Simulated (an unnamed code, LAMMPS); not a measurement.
# Relaxing a frame of liquid (K,Li)2CO3 from 900 K (96 atoms)

Aim: bring a frame of liquid (K,Li)2CO3 from 900 K (96 atoms) to a nearby minimum of the energy and see what moves.

Method: Kohn-Sham DFT, PBEsol, PAW (set soft_2), plane waves, in the unnamed code.

## 1. Starting point

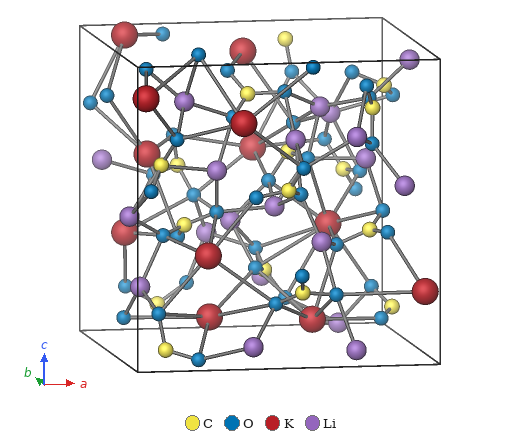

The cell as given, slightly off an axis (carbon yellow, oxygen blue, potassium red, lithium purple). Some periodic images of atoms are drawn too.

The cell holds 96 atoms: 16 C, 48 O, 12 K and 20 Li. Cell: a = 11.031 Å, b = 11.031 Å, c = 11.031 Å, α = 90.0°, β = 90.0°, γ = 90.0°. 12 K+, 20 Li+, 16 CO3 2- placed at random, at 1.94 g/cm³; overlaps pushed apart, then 10 ps at 1300 K with harmonic planar carbonate ions with charges +1 on C and -1 on O; Joung-Cheatham ions (J. Phys. Chem. B 112, 9020 (2008)); charges of ions scaled by 0.8. Snapshot after 20 ps at 900 K and fixed volume.

What the set-up can't give: The network of bonds at the start is that of the classical potential that made the cell. Only the Γ point is sampled, in a cell whose shortest periodic width is 11 Å.

## 2. Making the structure

A classical potential supplies the starting structure, since it reaches far longer times than DFT.

This step: classical MD, harmonic planar carbonate ions with charges +1 on C and -1 on O; Joung-Cheatham ions (J. Phys. Chem. B 112, 9020 (2008)); charges of ions scaled by 0.8 (LAMMPS 22 Jul 2025 - Update 4).

File in.lmp:

```
# liquid (K,Li)2CO3
units real
atom_style full
boundary p p p
bond_style harmonic
angle_style harmonic
dihedral_style opls
improper_style harmonic
special_bonds lj 0 0 0.5 coul 0 0 0.75
read_data data.lmp
neigh_modify delay 0 every 1 check yes one 4000
comm_modify cutoff 12.0
timestep 0.5
thermo_style custom step time temp pe press density
thermo_modify norm yes
# push overlapping molecules apart
pair_style soft 2.6
pair_coeff * * 0.0
variable a equal ramp(1,60)
fix ad all adapt 1 pair soft a * * v_a
velocity all create 1300 758277 mom yes dist gaussian
fix lim all nve/limit 0.03
fix lan all langevin 1300 1300 50 758278 zero yes
thermo 1000
run 3000 post no
unfix ad
pair_style lj/cut/coul/long 9.0
pair_modify mix arithmetic tail yes
pair_coeff 1 1 0.0860 3.4000   # C
pair_coeff 2 2 0.1553 3.1660   # O
pair_coeff 3 3 0.4297 2.8384   # K
pair_coeff 4 4 0.3367 1.4094   # Li
kspace_style pppm 1.0e-4
thermo 100
# [... 16 lines left out ...]
compute msd all msd com yes
thermo 5000
fix md all nvt temp 900 900 100
run 20000 post no
print "== T900: mean square displacement over the hold $(c_msd[4]:%.2f) A^2"
unfix md
uncompute msd
write_dump all custom T900.dump id type xs ys zs modify sort id
```

Run with:

```
lmp -in in.lmp -log none -nocite
```

Numbers of over 12 decimals in the logs are rounded to 6 here.

The log of the run:

```text
LAMMPS (22 Jul 2025 - Update 4)
Reading data file ...
  orthogonal box = (0 0 0) to (11.03082 11.03082 11.03082)
  96 atoms
  orthogonal box = (0 0 0) to (11.03082 11.03082 11.03082)
  48 bonds
  48 angles
  16 impropers
   Step          Time           Temp          PotEng         Press         Density
         0   0              1300           0.11261519     14362.476      1.9399991
      1000   500            1174.8495      3.1683514      30878.794      1.9399991
      2000   1000           1557.3853      2.4835484      64367.914      1.9399991
      3000   1500           1339.2473      2.3863505      55680.804      1.9399991
PPPM initialization ...
  G vector (1/distance) = 0.31446613
  grid = 8 8 8
  estimated relative force accuracy = 5.3590558e-05
   Step          Time           Temp          PotEng         Press         Density
      3000   1500           1339.2473     -13.028739      122579.76      1.9399991
      3100   1550           1339.2473     -58.259149      5127.5432      1.9399991
      3174   1587           1339.2473     -58.635979      2263.065       1.9399991
Minimization stats:
  Stopping criterion = energy tolerance
  Energy initial, next-to-last, final =
     -13.0287392340108  -58.6354501577107  -58.6359794986427
  Force two-norm initial, final = 1408.1324 9.7523137
  Iterations, force evaluations = 174 313
   Step          Time           Temp          PotEng         Press         Density
         0   0              1300          -58.635979      1884.5553      1.9399991
      1000   500            1359.4972     -55.149882     -12660.66       1.9399991
      2000   1000           1450.9251     -54.977801      2418.2279      1.9399991
   Step          Time           Temp          PotEng         Press         Density
      2000   1000           1450.9251     -54.977801      2418.2279      1.9399991
      2500   1500           1358.4088     -54.940708      4568.6481      1.9399991
[... 4 lines left out ...]
   Step          Time           Temp          PotEng         Press         Density
[... 4 lines left out ...]
   Step          Time           Temp          PotEng         Press         Density
[... 2 lines left out ...]
     25000   24000          875.85044     -55.655208      15095.342      1.9399991
     30000   29000          954.50509     -55.789951      17822.251      1.9399991
     35000   34000          933.88831     -55.943027      8356.0151      1.9399991
     37000   36000          969.01362     -56.398167      7916.4169      1.9399991
== T900: mean square displacement over the hold 13.62 A^2
```

The input also reads data.lmp (atoms, bonds and types; not printed here).

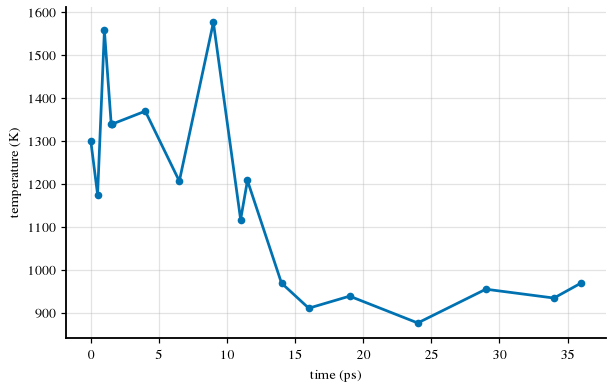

Temperature against time.

## 3. Single point at the start

The forces at the start show how far the geometry lies from a minimum of this functional.

File input.yaml:

```yaml
crystal:
  lattice:
    - [11.03082, 0.0, 0.0]
    - [0.0, 11.03082, 0.0]
    - [0.0, 0.0, 11.03082]
  atoms:
    - { symbol: C, position: [0.61675, 0.63059, 0.62191] }
    - { symbol: O, position: [0.66389, 0.53052, 0.61129] }
    - { symbol: O, position: [0.55863, 0.65839, 0.52445] }
    - { symbol: O, position: [0.64813, 0.69836, 0.70633] }
    - { symbol: C, position: [0.5764, 0.16003, 0.22386] }
    - { symbol: O, position: [0.69054, 0.17775, 0.212] }
    - { symbol: O, position: [0.50008, 0.22794, 0.18016] }
    - { symbol: O, position: [0.55788, 0.07411, 0.29053] }
    - { symbol: C, position: [0.45061, 0.4563, 0.83881] }
    - { symbol: O, position: [0.56772, 0.4282, 0.84699] }
    - { symbol: O, position: [0.38983, 0.39007, 0.77386] }
    - { symbol: O, position: [0.39778, 0.52728, 0.90737] }
    - { symbol: C, position: [0.83282, 0.29481, 0.80581] }
    - { symbol: O, position: [0.79784, 0.214, 0.88892] }
    - { symbol: O, position: [0.84347, 0.40617, 0.82305] }
    - { symbol: O, position: [0.82515, 0.26166, 0.69236] }
    - { symbol: C, position: [0.95136, 0.578, 0.11166] }
    - { symbol: O, position: [0.89735, 0.48305, 0.08795] }
    - { symbol: O, position: [0.90247, 0.67752, 0.16589] }
    - { symbol: O, position: [0.06228, 0.56747, 0.10028] }
    - { symbol: C, position: [0.12552, 0.2515, 0.64187] }
    - { symbol: O, position: [0.08062, 0.18798, 0.56479] }
    - { symbol: O, position: [0.14436, 0.3552, 0.62501] }
    - { symbol: O, position: [0.16862, 0.19947, 0.73143] }
    - { symbol: C, position: [0.94925, 0.70326, 0.82066] }
    - { symbol: O, position: [0.84488, 0.71072, 0.86533] }
    - { symbol: O, position: [0.01489, 0.60789, 0.82428] }
    - { symbol: O, position: [0.99655, 0.79847, 0.77443] }
    - { symbol: C, position: [0.84123, 0.38855, 0.39293] }
    - { symbol: O, position: [0.73665, 0.41595, 0.34306] }
    - { symbol: O, position: [0.90018, 0.47038, 0.44279] }
    - { symbol: O, position: [0.88177, 0.28841, 0.39657] }
    - { symbol: C, position: [0.53791, 0.20149, 0.55448] }
    - { symbol: O, position: [0.57535, 0.13811, 0.63465] }
    - { symbol: O, position: [0.42905, 0.19448, 0.53461] }
    - { symbol: O, position: [0.59683, 0.299, 0.52679] }
    - { symbol: C, position: [0.55654, 0.71857, 0.22418] }
    - { symbol: O, position: [0.50829, 0.62296, 0.24456] }
    - { symbol: O, position: [0.62519, 0.71452, 0.13135] }
    - { symbol: O, position: [0.54613, 0.8167, 0.28229] }
    - { symbol: C, position: [0.14292, 0.26567, 0.03324] }
    - { symbol: O, position: [0.1218, 0.27515, 0.15081] }
    - { symbol: O, position: [0.08917, 0.32049, 0.94737] }
    - { symbol: O, position: [0.24522, 0.23107, 0.00307] }
    - { symbol: C, position: [0.25307, 0.51599, 0.40633] }
    - { symbol: O, position: [0.16868, 0.44202, 0.38383] }
    - { symbol: O, position: [0.35051, 0.46796, 0.45247] }
    - { symbol: O, position: [0.2493, 0.61086, 0.35602] }
    - { symbol: C, position: [0.67258, 0.9612, 0.94403] }
    - { symbol: O, position: [0.76512, 0.9393, 0.01585] }
    - { symbol: O, position: [0.69322, 0.9575, 0.83663] }
    - { symbol: O, position: [0.58366, 0.02001, 0.98208] }
    - { symbol: C, position: [0.85856, 0.93312, 0.51673] }
    - { symbol: O, position: [0.91051, 0.99523, 0.4415] }
    - { symbol: O, position: [0.80519, 0.97955, 0.61014] }
    - { symbol: O, position: [0.89238, 0.82354, 0.52513] }
    - { symbol: C, position: [0.30761, 0.91786, 0.54638] }
    - { symbol: O, position: [0.28601, 0.88044, 0.65044] }
    - { symbol: O, position: [0.24152, 0.99284, 0.50741] }
    - { symbol: O, position: [0.34954, 0.85646, 0.45488] }
    - { symbol: C, position: [0.25159, 0.97518, 0.08452] }
    - { symbol: O, position: [0.3474, 0.97035, 0.15274] }
    - { symbol: O, position: [0.26873, 0.97053, 0.96944] }
    - { symbol: O, position: [0.14751, 0.98045, 0.1448] }
    - { symbol: K, position: [0.65916, 0.42667, 0.09849] }
    - { symbol: K, position: [0.0419, 0.0757, 0.88574] }
    - { symbol: K, position: [0.5531, 0.90355, 0.60031] }
    - { symbol: K, position: [0.36421, 0.07122, 0.79662] }
    - { symbol: K, position: [0.75398, 0.6519, 0.37938] }
    - { symbol: K, position: [0.49181, 0.752, 0.93744] }
    - { symbol: K, position: [0.16048, 0.67748, 0.61878] }
    - { symbol: K, position: [0.96813, 0.09309, 0.22692] }
    - { symbol: K, position: [0.3235, 0.45034, 0.11179] }
    - { symbol: K, position: [0.27824, 0.23549, 0.3424] }
    - { symbol: K, position: [0.1102, 0.79972, 0.34687] }
    - { symbol: K, position: [0.10799, 0.79119, 0.99492] }
    - { symbol: Li, position: [0.84514, 0.4755, 0.61442] }
    - { symbol: Li, position: [0.06445, 0.95256, 0.56525] }
    [... 12 atom lines left out ...]
    - { symbol: Li, position: [0.80846, 0.75808, 0.03797] }
    - { symbol: Li, position: [0.91105, 0.1483, 0.5676] }
    - { symbol: Li, position: [0.65918, 0.26657, 0.37394] }
    - { symbol: Li, position: [0.59345, 0.96107, 0.17006] }
    - { symbol: Li, position: [0.70382, 0.52792, 0.78071] }
    - { symbol: Li, position: [0.54277, 0.47428, 0.46535] }
kpoints:
  mp_grid: { grid: [1, 1, 1] }
hamiltonian:
  xc: pbesol
scf:
  occupations: { method: fixed }
output:
  forces: true
  stress: true
  populations: true
  dos:
    method: { smearing: { sigma: 0.15 } }
    de: 0.1
    projected: { site_lists: { C: [C], K: [K], Li: [Li], O: [O] } }
  eigenvalues: true
```

Run with:

```
dft run input.yaml --threads 4 --pin off --max-ram 8192MiB --backend cpu --events-out ev --progress --plain --runs-dir out
```

The log of the run:

```text
Engine: dft, aarch64-unknown-linux-gnu
Pseudopotentials: kind: paw
Pseudopotential: C, paw, valence charge 4, recommended cutoff 420 eV (normal), C.paw
Pseudopotential: O, paw, valence charge 6, recommended cutoff 420 eV (normal), O.paw
Pseudopotential: K, paw, valence charge 9, recommended cutoff 420 eV (normal), K.paw
Pseudopotential: Li, paw, valence charge 3, recommended cutoff 420 eV (normal), Li.paw
[... 3 lines on functional and potentials left out ...]
Crystal: 96 atoms, lattice volume = 1342.219 Å³
Basis set: ecut = 420 eV, 26145 PW (Γ), exchange–correlation on 150×150×150 points (8 copies of the dense FFT grid, shifted against one another)
Bands: 356, of which v1, the nominal top of the filled ones, is band 260 counted from 1 (259 counted from 0)
Symmetry: 1 space group operations
Space group: P1 (ITA 1), of the structure as read, at distance tolerance 1.1e-4 Å
k-points: 1
[... 12 lines on functional and potentials left out ...]
Initial density: superposition of atomic densities (neutral atoms: chi_scale 0, normalization atom), corrected by the library's trained network
Initial wavefunctions: pseudopotential atomic-orbital guess
Functional: x = pbesol(κ = 0.804, μ = 0.123457), c = pbesol(β = 0.046)
SCF iter   1: F=—  HF=-53157.204634 eV  |F-HF|=—  |Δ(HF+E_count)|=         —  Δρ=8.01e-3  dr2=6.63e-1  ethr=1.77e-3  ⟨swp⟩=5.0  Hψ=1245  notcnv=0  defer=94
preconditioner: auto → Resta (q_TF=auto, 2.329 Å⁻¹)  ε∞=2.9  [insulator: Δε(μ)=2.622 eV  Ē_g=15.650 eV  n_scr=256 (ndim 8)  ℏωp=21.6 eV  f_vac=0.189  ε∞_Penn≈2.9]
SCF iter   2: F=—  HF=-53157.025571 eV  |F-HF|=—  |Δ(HF+E_count)|=   1.79e-1  Δρ=2.05e-3  dr2=4.98e-2  ethr=1.28e-4  ⟨swp⟩=2.0  Hψ=624  notcnv=0  defer=94
SCF iter   3: F=—  HF=-53157.024468 eV  |F-HF|=—  |Δ(HF+E_count)|=   1.10e-3  Δρ=8.82e-4  dr2=1.45e-2  ethr=9.58e-6  ⟨swp⟩=3.0  Hψ=496  notcnv=0  defer=94
SCF iter   4: F=—  HF=-53157.027193 eV  |F-HF|=—  |Δ(HF+E_count)|=   2.73e-3  Δρ=3.87e-4  dr2=2.62e-3  ethr=2.80e-6  ⟨swp⟩=3.0  Hψ=529  notcnv=0  defer=94
SCF iter   5: F=—  HF=-53157.027579 eV  |F-HF|=—  |Δ(HF+E_count)|=   3.86e-4  Δρ=2.25e-4  dr2=7.66e-4  ethr=5.04e-7  ⟨swp⟩=2.0  Hψ=482  notcnv=0  defer=94
SCF iter   6: F=—  HF=-53157.027656 eV  |F-HF|=—  |Δ(HF+E_count)|=   7.70e-5  Δρ=5.79e-5  dr2=4.74e-5  ethr=1.47e-7  ⟨swp⟩=2.0  Hψ=482  notcnv=0  defer=94
SCF iter   7: F=—  HF=-53157.025380 eV  |F-HF|=—  |Δ(HF+E_count)|=   2.28e-3  Δρ=3.63e-5  dr2=1.60e-5  ethr=9.12e-9  ⟨swp⟩=2.0  Hψ=617  notcnv=0  defer=94
SCF iter   8: F=—  HF=-53157.025383 eV  |F-HF|=—  |Δ(HF+E_count)|=   3.01e-6  Δρ=1.16e-5  dr2=1.91e-6  ethr=3.08e-9  ⟨swp⟩=2.0  Hψ=493  notcnv=0  defer=94
SCF iter   9: F=—  HF=-53157.025385 eV  |F-HF|=—  |Δ(HF+E_count)|=   1.74e-6  Δρ=4.47e-6  dr2=2.87e-7  ethr=3.68e-10  ⟨swp⟩=2.0  Hψ=481  notcnv=0  defer=94
SCF iter  10: F=-53157.025385 eV  HF=-53157.025385 eV  |F-HF|=2.84e-8  |Δ(HF+E_count)|=   2.85e-7  Δρ=2.51e-6  dr2=8.11e-8  ethr=1.92e-11  ⟨swp⟩=16.0  Hψ=2287  notcnv=0
SCF 1 converged in 10 iterations: F = -53157.025385 eV  dr2 = 8.11e-8
  greatest PAW one-centre occupation: 1.000 electrons in one spin orbital (limit 2), on the Li atom at site 92 (counted from 0), in its partial waves of l = 0
SCF converged after 10 iterations
Free energy (F): -53157.025385 eV
Harris-Foulkes:  -53157.025385 eV  (|F-HF|=2.84e-8)
Internal energy: -53157.025385 eV  (E = F + TS)
E sigma→0 (E₀):  -53157.025385 eV
Fermi energy:    3.159914 eV
--- Per-component energies (eV) ---
  E_band       = -5048.399008
  E_kinetic    = 13446.055860
  E_local      = -39375.922826  (includes V_loc(G=0)·N_el)
  E_nonlocal   = 2287.171937
  E_hartree    = 14359.986680
  E_xc         = -6076.128005
  E_vxc        = -7675.339366  (∫ρ·V_xc dr)
  E_paw        = -18406.632288  (= ΣΔE_a)
  E_vpaw       = -2450.460568  (= ΣTr[D̂ρ^β])
  E_aug_tail   = 0.120560  (compensation charges beyond the density's cutoff)
  E_ewald      = -19395.003352
  E_core_change = 3.326050  (= ΣΔE_core)
  E_smearing   = -0.000000  (= −TS)
  E_closure    = -0.000000  (closes the sum)
  Σ components = -53157.025385   (vs F -53157.025385, Δ=0.00e0)
--- Forces (eV/Å), atoms counted from 1 ---
  atom   1  C     -0.37329239     2.16690351    -3.26318505
  atom   2  O      2.89766583    -6.05902596     0.89751190
  atom   3  O     -1.86765198     1.76913069    -0.23007104
  atom   4  O     -0.54411158     2.08035144     2.16028916
  atom   5  C      3.17300120     0.71521417    -0.20817160
  atom   6  O      2.77861826     1.62100231    -2.23760621
  atom   7  O     -3.46532038     2.39580285    -2.14411602
  atom   8  O     -3.43467062    -4.71431490     3.38948267
  atom   9  C      3.29672522    -1.00146325     2.01654281
  atom  10  O      0.12532571     1.22187146    -0.21648863
  atom  11  O     -2.76659413    -3.04865779    -4.34751497
  atom  12  O     -0.48954571     2.88966126     2.04278047
  atom  13  C     -2.69832981    -1.31227340    -0.66723139
  atom  14  O      1.21988164     0.49468601    -0.53007660
[...]
atom  95  Li     0.08016552     0.02008732     0.99255556
  atom  96  Li     0.12875245     0.00489122     0.11859951
  max |Σ_I F_I| component: 1.59e-4 eV/Å
--- Stress (GPa, compression-positive) ---
        4.888970      -0.366594       0.891527
       -0.366592       8.583383      -1.095313
        0.891527      -1.095312       3.814606
  P = ⅓ Tr σ = 5.7623 GPa (57.623 kbar)
--- Band table (eV) ---
  k-point 0: bands = ["-42.9378", "-42.0021", "-41.9931", "-41.6754", [... 340 levels ...], "11.4263", "11.4615", "11.5249", "11.5701", "11.6101", "11.6310", "11.7245", "11.7511", "11.7988", "11.8349", "11.8612", "11.9005"]
--- Löwdin populations: 96 sites ---
  site symbol       q [e]
     0      C      3.3471
     1      O      6.6482
     2      O      6.6659
[...]
95     Li      2.2374
  spilling = 0.009583 (of n_electrons = 520.000000)
```

Wall time 18 s (4 threads of Arm Neoverse V2, shared host); peak memory 1.6 GiB.

Reading the cycles: dr2 is the Hartree energy of the density residual (eV), the measure of convergence; HF is the Harris–Foulkes estimate of the energy, which meets the free energy F at convergence.

Numbers from this run:

```
free energy                                      : -53157.0254 eV
free energy per atom                             : -553.7190 eV/atom
SCF cycles                                       : 10
pressure                                         : 5.762 GPa
r.m.s. force component                           : 2.21 eV/Å
longest force                                    : 10.21 eV/Å
Fermi energy                                     : 3.16 eV
gap (highest filled to lowest empty level) : 2.557 eV
spilling of the projection                       : 0.009583
```

The r.m.s. force component of 2.2 eV/Å and the pressure of 5.8 GPa set the starting point.

Length of the force by element:

| element | coordination | atoms | mean length of the force (eV/Å) | spread | least | most |
| --- | --- | --- | --- | --- | --- | --- |
| C | all | 16 | 4.04 | 1.05 | 1.46 | 5.58 |
| K | all | 12 | 0.579 | 0.251 | 0.224 | 1.06 |
| Li | all | 20 | 0.649 | 0.241 | 0.175 | 1.02 |
| O | all | 48 | 4.15 | 2.45 | 0.304 | 10.2 |

[end of part 1 of 3]

[Logs are printed without paths, hosts, clocks, repeated set-up lines and the standing remarks that a program may print on its own settings, such as how far it seeks lower states.]

[Hosts, paths, dates, database ids (printed as entryN), source tags and the programs' standing remarks are cut or masked in the printed files.]
